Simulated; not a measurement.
## Debugging a many-body input for WS2 (Tungstenite)

What is wrong with this input for WS2 (Tungstenite)?

Program: an electronic-structure code. Level of theory: G0W0 on PBE, plane waves, PAW. Results are calculated unless marked as measured.

The database entry behind the starting cell differs from later determinations by our own check (an axis about 1.4 % long against later determinations), so it need not match the best structure at ambient conditions.

### Step 1. The starting structure

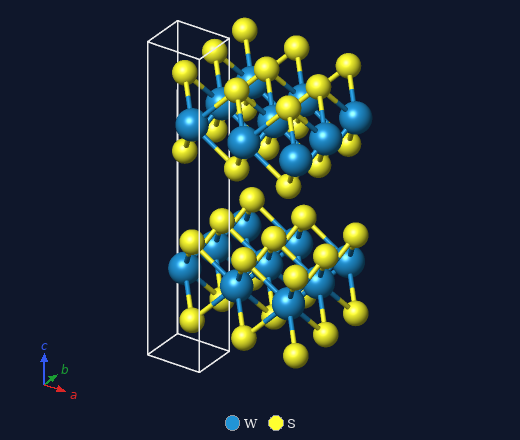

The starting structure, seen slightly off an axis (tungsten blue, sulfur yellow). 3×3×1 cells are drawn.

The cell and positions come from the Crystallography Open Database and are kept as given unless a step says otherwise. Spin-orbit coupling is left out unless a step names it. The default PAW set here is soft_2. Its files were made with PBE.

### Step 2. First try

input.yaml

```yaml
crystal:
  lattice:
    - [3.18, 0.0, 0.0]
    - [-1.59, 2.753960784, 0.0]
    - [0.0, 0.0, 12.5]
  atoms:
    - { symbol: W, position: [0.3333333333, 0.6666666667, 0.25] }
    - { symbol: W, position: [0.6666666667, 0.3333333333, 0.75] }
    - { symbol: S, position: [0.3333333333, 0.6666666667, 0.625] }
    - { symbol: S, position: [0.6666666667, 0.3333333333, 0.125] }
    - { symbol: S, position: [0.3333333333, 0.6666666667, 0.875] }
    - { symbol: S, position: [0.6666666667, 0.3333333333, 0.375] }
kpoints:
  mp_grid: { grid: [6, 6, 2] }
hamiltonian:
  xc: pbe
scf:
  occupations: { method: fixed }
gw:
  n_empty_bands: 177
  ecut_chi: 10
  qp_bands: [v2, c2]
  qp_kpoints: band_edges
  screening: { model: contour_deformation }
```

On the command line:

```
dft run input.yaml --threads 3 --pin off --max-ram 64512MiB --backend cuda --events-out ev --progress --plain --runs-dir out --devices 1 --max-vram 24GiB  # rebuilt from the run's record
```

Numbers of over 12 decimals in the logs are rounded to 6 here.

What it wrote:

```text
GPUs: using 1 of 1 available (devices: 1).
Engine: dft, x86_64-unknown-linux-gnu
Pseudopotentials: kind: paw
Pseudopotential: W, paw, valence charge 14, recommended cutoff 420 eV (normal), W.paw
Pseudopotential: S, paw, valence charge 6, recommended cutoff 420 eV (normal), S.paw
Functional definition: PBE
  parameter kappa = 0.804
  parameter beta = 0.066725
  exchange = pbe_x(kappa = kappa, mu = beta*pi^2/3)
  correlation = pbe_c(beta = beta)
device memory: the entry about to start is reckoned to put 1.1 GiB on a device that reports 69.8 GiB free (of which the cap on the GPU budget leaves the run 24.0 GiB)
GPU FFT provider: cuFFT
GPU libraries: cuBLAS 13.8.2, cuFFT 12.4.0, cuSOLVER 12.3.4
Crystal: 6 atoms, lattice volume = 109.470 Å³
Basis set: ecut = 420 eV, 2129 PW (Γ)
Bands: 32, of which v1, the nominal top of the filled ones, is band 26 counted from 1 (25 counted from 0)
Symmetry: 24 space group operations
Space group: P63/mmc (ITA 194), of the structure as read, at distance tolerance 4.8e-5 Å
k-points: 14 of 72
Non-local potential: W, projectors of the file, l = 0: 3, l = 1: 2, l = 2: 2, l = 3: 1
Non-local potential: S, projectors of the file, l = 0: 2, l = 1: 2, l = 2: 2
PAW form: soft (Blöchl's): semilocal exchange-correlation on the pseudo side does not see the compensation charge
PAW one-centre angular grid: W, 590 points (default); XC on 64 Gauss nodes
PAW one-centre angular grid: S, 110 points (default); XC on 64 Gauss nodes
Initial density: superposition of atomic densities (neutral atoms: chi_scale 0, normalization atom), corrected by the library's trained network
Initial wavefunctions: pseudopotential atomic-orbital guess
GPU buffer pool allocated for 51840 grid points (all kernels)
GPU transforms: local potential and band sums: pruned to the plane-wave sphere, on 24×24×90
Functional: x = pbe(κ = 0.804, μ = 0.219515), c = pbe(β = 0.066725)
SCF iter   1: F=—  HF=-24382.787099 eV  |F-HF|=—  |Δ(HF+E_count)|=         —  Δρ=5.12e-3  dr2=1.66e-2  ethr=1.77e-3  ⟨swp⟩=5.0  Hψ=1822  notcnv=0  defer=33
preconditioner: auto → Resta (q_TF=auto, 2.410 Å⁻¹)  ε∞=7.5  [insulator: Δε(μ)=1.041 eV  Ē_g=8.375 eV  n_scr=26 (ndim 8)  ℏωp=21.3 eV  f_vac=0.025  ε∞_Penn≈7.5]
SCF iter   2: F=—  HF=-24382.791492 eV  |F-HF|=—  |Δ(HF+E_count)|=   4.39e-3  Δρ=2.73e-3  dr2=2.14e-3  ethr=3.19e-5  ⟨swp⟩=2.1  Hψ=754  notcnv=0  defer=54
SCF iter   3: F=—  HF=-24382.795206 eV  |F-HF|=—  |Δ(HF+E_count)|=   3.71e-3  Δρ=1.19e-3  dr2=4.51e-4  ethr=4.11e-6  ⟨swp⟩=2.1  Hψ=674  notcnv=0  defer=54
SCF iter   4: F=—  HF=-24382.796136 eV  |F-HF|=—  |Δ(HF+E_count)|=   9.30e-4  Δρ=6.56e-5  dr2=5.11e-6  ethr=8.68e-7  ⟨swp⟩=2.0  Hψ=711  notcnv=0  defer=54
SCF iter   5: F=—  HF=-24382.796141 eV  |F-HF|=—  |Δ(HF+E_count)|=   4.87e-6  Δρ=1.33e-5  dr2=1.99e-7  ethr=9.83e-9  ⟨swp⟩=2.0  Hψ=748  notcnv=0  defer=8
SCF iter   6: F=-24382.796141 eV  HF=-24382.796141 eV  |F-HF|=1.17e-8  |Δ(HF+E_count)|=   6.12e-8  Δρ=4.36e-6  dr2=2.76e-8  ethr=1.92e-10  ⟨swp⟩=5.3  Hψ=1391  notcnv=0
SCF 1 converged in 6 iterations: F = -24382.796141 eV  dr2 = 2.76e-8
[...]
device memory: the entry about to start is reckoned to put 1.2 GiB (of the 1.3 GiB reckoned in all, the device holds 0.1 GiB already) on a device that reports 69.7 GiB free (of which the cap on the GPU budget leaves the run 23.9 GiB)
NSCF: frozen V_eff on 14 k-points, pencils in batches of 32, up to order 128
[...]
device memory: the entry about to start is reckoned to put 4.0 GiB on a device that reports 69.8 GiB free (of which the cap on the GPU budget leaves the run 24.0 GiB)
NSCF: frozen V_eff on 14 k-points
G₀W₀ screening: q 1/14
[... further progress lines ...]
SCF converged after 6 iterations
Free energy (F): -24382.796141 eV
Harris-Foulkes:  -24382.796141 eV  (|F-HF|=1.17e-8)
Internal energy: -24382.796141 eV  (E = F + TS)
E sigma→0 (E₀):  -24382.796141 eV
Fermi energy:    11.265030 eV
--- Per-component energies (eV) ---
  E_band       = -395.988630
  E_kinetic    = 1332.635153
  E_local      = -3640.499129  (includes V_loc(G=0)·N_el)
  E_nonlocal   = 114.712486
  E_hartree    = 1448.762133
  E_xc         = -924.384668
  E_vxc        = -830.176343  (∫ρ·V_xc dr)
  E_paw        = -19526.258880  (= ΣΔE_a)
  E_vpaw       = -270.187352  (= ΣTr[D̂ρ^β])
  E_aug_tail   = -0.000119  (compensation charges beyond the density's cutoff)
  E_ewald      = -3187.763116
  E_smearing   = -0.000000  (= −TS)
  E_closure    = 0.000000  (closes the sum)
  Σ components = -24382.796141   (vs F -24382.796141, Δ=0.00e0)
--- Band table (eV; the first three rows and the last of 14) ---
  k-point 0: bands = [... 22 lower, 8.9990, 9.6943, 10.1732, 11.2650, 13.5108, 13.5108, 13.5186, 13.5186, ... 2 higher]
  k-point 1: bands = [... 22 lower, 8.9778, 8.9778, 10.9613, 10.9613, 13.5077, 13.5077, 13.5077, 13.5077, ... 2 higher]
  k-point 2: bands = [... 22 lower, 8.9492, 9.7774, 10.0915, 10.4572, 12.8394, 13.2618, 13.3693, 13.4536, ... 2 higher]
  k-point 13: bands = [... 22 lower, 8.2312, 8.2312, 10.6075, 10.6075, 12.4366, 12.4366, 13.9183, 13.9183, ... 2 higher]
--- G₀W₀: contour deformation, 7 samples at zero and on the imaginary axis and 1 off it, 72 q-points, 177 empty bands' worth ---
  eigenvalues of the whole cell's RPA ε∞ on this k-mesh (on a slab, of 1 + 4πα/V) = 5.8750, 15.3599, 15.3599; static W/v taken at q = 0 is 0.066154
  bands read: the sum over 203 bands ends inside a degenerate multiplet in 7 slots, whose members it reads at an even weight; the widest, k=1: bands 201 to 204 (counted from 1) at 3/4 each
  gw.qp_kpoints: band_edges: 10 of 14 stored k-points solved, in 1 pass; an edge of the gap read off the rows below is read off those points alone
    valence top: of the k-points left out ik 6 came nearest to being solved in a further pass, in band 26 (counted from 1, as in the quasiparticle table): it holds the edge there only if its correction is more favourable than any solved in that band by at least 1.429 eV; those differ by 0.167 eV
    conduction bottom: of the k-points left out ik 4 came nearest to being solved in a further pass, in band 27 (counted from 1, as in the quasiparticle table): it holds the edge there only if its correction is more favourable than any solved in that band by at least 0.638 eV; those differ by 0.306 eV
    ik  band        ε_KS         Σx   Σc(E_QP)       V_xc       Z   E_QP_lin       E_QP  E_QP is
     0    25     10.1732   -18.1777     1.7292   -16.9538  0.7941    10.6749    10.6785  root
     0    26     11.2650   -19.4389     1.3311   -18.7641  0.8063    11.9177    11.9213  root
     0    27     13.5108   -13.7160    -3.3719   -18.3592  0.8064    14.8206    14.7821  root
     0    28     13.5108   -13.7160    -3.3719   -18.3592  0.8064    14.8206    14.7821  root
     1    25     10.9613   -19.1266     1.5427   -18.1682  0.8052    11.5423    11.5456  root
     1    26     10.9613   -19.1266     1.5427   -18.1682  0.8052    11.5423    11.5456  root
     1    27     13.5077   -13.6700    -3.3645   -18.2965  0.8062    14.8076    14.7697  root
     1    28     13.5077   -13.6700    -3.3645   -18.2965  0.8062    14.8076    14.7697  root
     2    25     10.0915   -18.8161     1.8680   -17.5025  0.7950    10.6418    10.6459  root
     2    26     10.4572   -19.1470     1.7016   -18.0356  0.8019    11.0435    11.0474  root
     2    27     12.8394   -13.1925    -3.1634   -17.3746  0.8061    13.8787    13.8581  root
     2    28     13.2618   -14.0692    -3.1705   -18.3794  0.8009    14.4331    14.4014  root
     3    25     10.3907   -19.1675     1.7995   -17.9335  0.8013    10.9524    10.9561  root
     3    26     10.3907   -19.1675     1.7995   -17.9335  0.8013    10.9524    10.9561  root
[...]
12    28     12.4363   -15.7041    -2.9060   -19.8261  0.8053    13.6811    13.6524  root
    13    25     10.6075   -18.8759     1.4484   -18.1348  0.8039    11.3099    11.3148  root
    13    26     10.6075   -18.8759     1.4484   -18.1348  0.8039    11.3099    11.3148  root
    13    27     12.4366   -15.7105    -2.9058   -19.8326  0.8053    13.6817    13.6529  root
    13    28     12.4366   -15.7105    -2.9058   -19.8326  0.8053    13.6817    13.6529  root
```

Wall time 13 s (1 × NVIDIA H100 80GB HBM3 (shared by 3 runs) with 3 threads of AMD EPYC 7R13 (Zen 3), shared host); peak memory 1.2 GiB.

The column dr2 measures how far the density is from self-consistency, as an energy; F and HF (Harris–Foulkes) agree once it is small.

Q: What is the fault?

The run ended normally, though the input holds a fault or crude settings.

The fault: screening cutoff of 10 eV. Nearly all local fields and short-range correlation are left out.

It printed a gap of 1.36 eV, which is an artefact of the settings.

### Step 3. A better input

G0W0 replaces the xc potential by the self-energy, built once from these orbitals. Only a window of levels is corrected, while the sums run over the empty bands that the input names.

input.yaml: that of step 2 with these lines changed.

```diff
@@ -19,4 +19,4 @@
 gw:
-  n_empty_bands: 177
-  ecut_chi: 10
+  n_empty_bands: 402
+  ecut_chi: 138
   qp_bands: [v2, c2]
```

What it wrote:

```text
GPUs: using 1 of 1 available (devices: 1).
[...]
GPU FFT provider: cuFFT
GPU libraries: cuBLAS 13.8.2, cuFFT 12.4.0, cuSOLVER 12.3.4
Crystal: 6 atoms, lattice volume = 109.470 Å³
Basis set: ecut = 420 eV, 2129 PW (Γ)
Bands: 32, of which v1, the nominal top of the filled ones, is band 26 counted from 1 (25 counted from 0)
[... 1 set-up line as in the run before ...]
[...]
k-points: 14 of 72
[...]
GPU buffer pool allocated for 51840 grid points (all kernels)
[...]
SCF iter   1: F=—  HF=-24382.787099 eV  |F-HF|=—  |Δ(HF+E_count)|=         —  Δρ=5.12e-3  dr2=1.66e-2  ethr=1.77e-3  ⟨swp⟩=5.0  Hψ=1822  notcnv=0  defer=33
[...]
SCF iter   6: F=-24382.796141 eV  HF=-24382.796141 eV  |F-HF|=1.17e-8  |Δ(HF+E_count)|=   6.12e-8  Δρ=4.36e-6  dr2=2.76e-8  ethr=1.92e-10  ⟨swp⟩=5.3  Hψ=1391  notcnv=0
SCF 1 converged in 6 iterations: F = -24382.796141 eV  dr2 = 2.76e-8
[...]
0    25     10.1732   -18.1777     0.9223   -16.9538  0.7489     9.8701     9.8716  root
     0    26     11.2650   -19.4389     0.4470   -18.7641  0.7529    11.0367    11.0372  root
     0    27     13.5108   -13.7160    -4.3234   -18.3592  0.7550    13.8324    13.8306  root
     0    28     13.5108   -13.7160    -4.3234   -18.3592  0.7550    13.8324    13.8306  root
     1    25     10.9613   -19.1266     0.6913   -18.1682  0.7533    10.6934    10.6942  root
     1    26     10.9613   -19.1266     0.6913   -18.1682  0.7533    10.6934    10.6942  root
     1    27     13.5077   -13.6700    -4.3118   -18.2965  0.7547    13.8240    13.8223  root
     1    28     13.5077   -13.6700    -4.3118   -18.2965  0.7547    13.8240    13.8223  root
[...]
13    25     10.6075   -18.8759     0.4915   -18.1348  0.7562    10.3573    10.3580  root
    13    26     10.6075   -18.8759     0.4915   -18.1348  0.7562    10.3573    10.3580  root
    13    27     12.4366   -15.7105    -3.8789   -19.8326  0.7542    12.6807    12.6798  root
    13    28     12.4366   -15.7105    -3.8789   -19.8326  0.7542    12.6807    12.6798  root
[key lines of the parts left out:]
SCF converged after 6 iterations
Free energy (F): -24382.796141 eV
Fermi energy:    11.265030 eV
```

Wall time 15 s (1 × NVIDIA H100 80GB HBM3 (shared by 3 runs) with 3 threads); peak memory 1.7 GiB.

Numbers from this step:

| Quantity | Value |
| --- | --- |
| bands summed | 428 |
| RPA ε∞ on this mesh (eigenvalues) | 5.409, 14.00, 14.00 |
| plane waves in the screening matrix | 365 |
| q-points in the mesh | 72 |
| G0W0 gap on the mesh | 1.437 eV |
| k of the valence top | 0, 0, 0 |
| k of the conduction bottom | 0.1667, 0.1667, 0 |
| starting gap on the mesh | 1.047 eV |
| Z at the valence top | 0.7529 |
| Z at the conduction bottom | 0.7641 |
| least direct G0W0 gap on the computed points | 2.218 eV |

The gap on the mesh goes from 1.05 eV to 1.44 eV, a correction of +0.39 eV. Between the two edge states, bare exchange in place of the xc potential would open the gap by 4.64 eV, and correlation takes back 4.25 eV.

### Step 4. Results

```json
{
  "first try": "converged after 13 s",
  "better run": "G0W0 gap on the mesh 1.44 eV (6×6×2 mesh, 402 empty bands, screening to 138 eV)"
}
```

The second run differs in: empty bands and screening cutoff (eV). Bands and cutoff are finite, so the gap is not at the basis limit. The miss can reach some tenths of an eV and take either sign; the mesh is an error of its own. The many-body steps are scalar-relativistic: spin-orbit coupling is not in them.

[Paths, hosts, dates, memory and timing lines, banners, echoed tables and standing remarks are left out of the program output.]

[Logs are printed without paths, hosts, clocks, repeated set-up lines and the standing remarks that a program may print on its own settings, such as how far it seeks lower states.]

[Runs of the session that timed out or met a known fault of the program may be left out.]

[Cells called generated may have been cut or substituted from an entry of the Crystallography Open Database or the Materials Project.]

[Hosts, paths, dates, database ids (printed as entryN), source tags and the programs' standing remarks are cut or masked in the printed files.]
